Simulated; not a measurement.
# CH8InNSi: inputs that go wrong

3 inputs were typed for CH8InNSi. Each is run as it stands; the log then has to tell whether the result can be used.

The runs use an electronic-structure code, Gaussian basis; the settings change from run to run.

## (1) The relaxed structure

The geometry comes from an earlier relaxation with PBE0-D4 in a triple-zeta def2 set; it is a stationary point, not always the lowest conformer. In takes a core potential in def2 sets; no spin-orbit term is included.

SMILES `C[N]([SiH3])[InH2]`, 12 atoms, charge 0, spin multiplicity 1.

Atoms are counted from 1 here; the program's logs count them from 0.

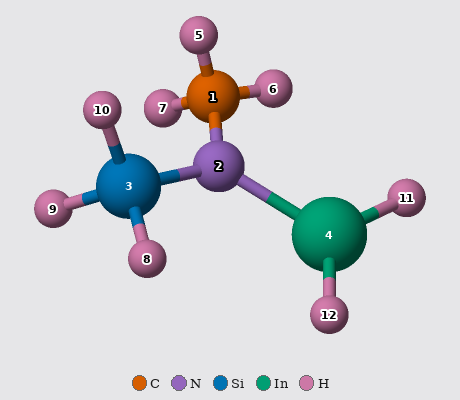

The structure; carbon orange, nitrogen purple, silicon blue, indium teal, hydrogen pink; atoms are numbered from 1 in the order of the file.

## (2) Attempt 1

in.yaml

```yaml
crystal:
  periodic: [true, true, true]
  atoms:
    - {symbol: C, position_ang: [-0.229467, 1.356802, -0.589463]}
    - {symbol: N, position_ang: [-0.051495, 0.004253, -0.079025]}
    - {symbol: Si, position_ang: [0.876322, -0.158650, 1.357760]}
    - {symbol: In, position_ang: [-0.883038, -1.578727, -1.058734]}
    - {symbol: H, position_ang: [0.730563, 1.833763, -0.827805]}
    - {symbol: H, position_ang: [-0.827567, 1.363960, -1.505347]}
    - {symbol: H, position_ang: [-0.741880, 2.003548, 0.135172]}
    - {symbol: H, position_ang: [0.939232, -1.602243, 1.709351]}
    - {symbol: H, position_ang: [0.278368, 0.597522, 2.499625]}
    - {symbol: H, position_ang: [2.265713, 0.365198, 1.189364]}
    - {symbol: H, position_ang: [-1.739383, -1.064019, -2.452621]}
    - {symbol: H, position_ang: [-0.617368, -3.121397, -0.378276]}
basis:
  gaussian: {orbitals: def2-TZVPD}
hamiltonian: {xc: {name: revPBE}, dispersion: d3bjatm}
accuracy: high
scf: {lower_state_search: light}
output: {forces: true}
```

Command:

```bash
> dft run in.yaml --threads 4 --pin off --events-out ev --progress --plain --max-ram 10444MiB
```

Standard output:

```text
Error: YAML parse error: error: line 2 column 3: crystal: missing field `lattice` (a structure is typed as `lattice` and `atoms`, a molecule's as `atoms` in Å alone, or read from a run's directory, `checkpoint`)
 --> <input>:2:3
  |
1 | crystal:
2 |   periodic: [true, true, true]
  |   ^ crystal: missing field `lattice` (a structure is typed as `lattice` and `atoms`, a molecule's as `atoms` in Å alone, or read from a run's directory, `checkpoint`)
3 |   atoms:
4 |     - {symbol: C, position_ang: [-0.229467, 1.356802, -0.589463]}
  |
```

Run time: 0.05 s. Hardware: 4 threads of Arm Neoverse V1, shared host.

Diagnosis: The program refused the input. The molecule is marked periodic without a cell. To mend it, set periodic to false, or give a lattice.

## (3) Attempt 2

in.yaml

```yaml
crystal:
  periodic: [false, false, false]
  atoms:
    - {symbol: C, position_ang: [-0.229467, 1.356802, -0.589463]}
    - {symbol: N, position_ang: [-0.051495, 0.004253, -0.079025]}
    - {symbol: Si, position_ang: [0.876322, -0.158650, 1.357760]}
    - {symbol: In, position_ang: [-0.883038, -1.578727, -1.058734]}
    - {symbol: H, position_ang: [0.730563, 1.833763, -0.827805]}
    - {symbol: H, position_ang: [-0.827567, 1.363960, -1.505347]}
    - {symbol: H, position_ang: [-0.741880, 2.003548, 0.135172]}
    - {symbol: H, position_ang: [0.939232, -1.602243, 1.709351]}
    - {symbol: H, position_ang: [0.278368, 0.597522, 2.499625]}
    - {symbol: H, position_ang: [2.265713, 0.365198, 1.189364]}
    - {symbol: H, position_ang: [-1.739383, -1.064019, -2.452621]}
    - {symbol: H, position_ang: [-0.617368, -3.121397, -0.378276]}
basis:
  gaussian: {orbitals: STO-3G, final_grid: {core_spheres: 1, valence_spheres: 1, degree: 1}}
hamiltonian: {xc: {name: r2SCAN}}
output: {forces: true}
```

Same command.

Standard output, shortened:

```text
Functional definition: r2SCAN
  name "r2SCAN"
  cite "Furness, Kaplan, Ning, Perdew & Sun, J. Phys. Chem. Lett. 11, 8208 (2020) doi:10.1021/acs.jpclett.0c02405"
  cite "Furness, Kaplan, Ning, Perdew & Sun, J. Phys. Chem. Lett. 11, 9248 (2020) doi:10.1021/acs.jpclett.0c03077"
  parent r2scan
[...]
716 factors; integrals over basis functions are off by at most 5.1e-5 eV
[...]
mean field -165144.51807469 eV, -6068.9491002702 hartree, gradient 1.8e-5 eV, S^2 0.000000; 3 other end points of the search recorded, 0 dependent functions left out
[...]
reference -165144.51807783 eV, -6068.9491003854 hartree; 42, 42 occupied and 12, 12 virtual orbitals, 716 factors
Total energy: -165144.51807783 eV, -6068.9491003854 hartree
Atom 0 at    -0.229467     1.356802    -0.589463 Å, force    -5.457686    -7.918205    -6.003023 eV/Å
[...]
Atom 2 at     0.876322    -0.158650     1.357760 Å, force     2.635169    13.222291     0.025397 eV/Å
Atom 3 at    -0.883038    -1.578727    -1.058734 Å, force     3.032262    83.246162    -8.824251 eV/Å
Atom 4 at     0.730563     1.833763    -0.827805 Å, force    -3.965854    -3.567714    -0.778691 eV/Å
Atom 5 at    -0.827567     1.363960    -1.505347 Å, force     3.232914    -1.960736     5.556902 eV/Å
Atom 6 at    -0.741880     2.003548     0.135172 Å, force     0.081489    -4.091358    -3.346501 eV/Å
Atom 7 at     0.939232    -1.602243     1.709351 Å, force     2.415761     6.169955     2.347391 eV/Å
Atom 8 at     0.278368     0.597522     2.499625 Å, force    -1.043913    -2.368509    -2.941209 eV/Å
Atom 9 at     2.265713     0.365198     1.189364 Å, force    -2.599495    -2.088464    -1.995999 eV/Å
Atom 10 at    -1.739383    -1.064019    -2.452621 Å, force     2.888142    -1.311117     2.080427 eV/Å
Atom 11 at    -0.617368    -3.121397    -0.378276 Å, force     3.268451   -30.460326    11.596812 eV/Å
Dipole moment:     0.225064     1.012016     0.151011 e Å
```

Run time: 2.2 s. Hardware: 4 threads of Arm Neoverse V1, shared host.

**Diagnosis.** The run converged, but a converged run isn't a right one. The integration grid is far too coarse. The minimal basis stays a large error of its own. Its energy carries the error of the grid. Cure: drop final_grid and take the default grid.

## (4) Attempt 3

in.yaml

```yaml
crystal:
  periodic: [false, false, false]
  atoms:
    - {symbol: C, position_ang: [-0.334166, 1.421493, -0.452567]}
    - {symbol: N, position_ang: [0.077801, 0.121214, -0.138103]}
    - {symbol: Si, position_ang: [0.861471, -0.065014, 1.418313]}
    - {symbol: In, position_ang: [-0.902503, -1.602704, -1.350969]}
    - {symbol: H, position_ang: [0.802610, 1.693461, -0.800245]}
    - {symbol: H, position_ang: [-1.113757, 1.347321, -1.568394]}
    - {symbol: H, position_ang: [-0.836348, 2.049629, 0.059109]}
    - {symbol: H, position_ang: [0.946596, -1.475226, 1.665914]}
    - {symbol: H, position_ang: [0.290284, 0.551425, 2.693190]}
    - {symbol: H, position_ang: [2.282112, 0.442477, 0.974865]}
    - {symbol: H, position_ang: [-1.781000, -1.078162, -2.382070]}
    - {symbol: H, position_ang: [-0.497665, -3.381986, -0.337778]}
basis:
  gaussian: {orbitals: ANO-RCC-VTZP}
hamiltonian: {xc: {name: LC-wPBE}}
relax: {f_tol: 0.001, max_steps: 2}
```

Launched as before.

Standard output:

```text
Functional definition: LC-wPBE
  name "LC-wPBE"
  cite "Vydrov & Scuseria, J. Chem. Phys. 125, 234109 (2006) doi:10.1063/1.2409292"
  cite "Heyd & Scuseria, J. Chem. Phys. 120, 7274 (2004) doi:10.1063/1.1668634"
  cite "Ernzerhof & Perdew, J. Chem. Phys. 109, 3313 (1998) doi:10.1063/1.476928"
  cite "Perdew, Burke & Ernzerhof, Phys. Rev. Lett. 77, 3865 (1996) doi:10.1103/PhysRevLett.77.3865"
  parent pbe
  parameter omega = 0.4/bohr
  exchange = pbe_x_sr(omega) + exact_x_lr(omega)
  correlation = pbe_c
1879 factors; their error is unknown
845 factors; integrals over basis functions are off by at most 1.1e-5 eV
mean field evaluation 1: about -170554.4669 eV, gradient 5.9e1 eV
mean field evaluation 2: about -170543.0580 eV, gradient 9.0e1 eV
mean field evaluation 4: about -170562.0780 eV, gradient 3.4e0 eV
mean field evaluation 8: about -170562.1089 eV, gradient 1.2e-1 eV
mean field evaluation 16: about -170562.0625 eV, gradient 7.7e-4 eV
mean field -170562.06251333 eV, -6268.0401862466 hartree, gradient 1.9e-5 eV, S^2 0.000000; 0 other end points of the search recorded, 0 dependent functions left out
the calculation of the forces begins
reference -170562.06251334 eV, -6268.0401862470 hartree; 42, 42 occupied and 232, 232 virtual orbitals, 1879 factors
relax step   1: F+E_penalty+E_count = -170562.06251333 eV  Δ(F+E_penalty+E_count) = +0.000e0 eV  max|allowed force component| = 1.035e1 eV/Å  Δτ_max = 0.0000 Å  (34 SCF iters, accepted)
these checks for a lower state are left out or cut short: starts, cluster_reference, orbital_swaps, neighbouring_geometries, increment
1879 factors; their error is unknown
845 factors; integrals over basis functions are off by at most 1.1e-5 eV
mean field -170565.55935687 eV, -6268.1686928765 hartree, gradient 2.0e-5 eV, S^2 0.000000; 0 other end points of the search recorded, 0 dependent functions left out
the calculation of the forces begins
reference -170565.55935688 eV, -6268.1686928769 hartree; 42, 42 occupied and 232, 232 virtual orbitals, 1879 factors
relax step   2: F+E_penalty+E_count = -170565.55935687 eV  Δ(F+E_penalty+E_count) = -3.497e0 eV  max|allowed force component| = 4.680e0 eV/Å  Δτ_max = 0.1946 Å  (41 SCF iters, accepted)
Error: geometry relaxation did not converge after 2 steps: max|allowed force component| = 4.68e0 eV/Å (threshold 1.0e-3). Raise `relax.max_steps` over both its present limit and 2, loosen `relax.f_tol`, or start from a geometry closer to equilibrium. Where this run's directory can be resumed (`checkpoint.write`), a resume goes on for up to `relax.max_steps` more
```

It took 48 s on 4 threads of Arm Neoverse V1, shared host; peak memory 1.2 GiB.

Diagnosis: It stopped unconverged. The relaxation is allowed too few steps for its threshold. The start was also shaken off the relaxed geometry, so there is far to go. Fix: raise relax.max_steps.

## (5) How the tries ended

```tsv
attempt	level	ended	cause	time
1	revPBE/def2-TZVPD	refused	the molecule is marked periodic without a cell	0.05 s
2	r2SCAN/STO-3G	converged	the integration grid is far too coarse	2.2 s
3	LC-wPBE/ANO-RCC-VTZP	not converged	the relaxation is allowed too few steps for its threshold	48 s
```

1 refused, 1 converged, 1 not converged. A refusal costs next to no computing time. The dangerous case is the input that converges on a wrong geometry, charge, spin, basis or grid: often only a look at the input shows it.
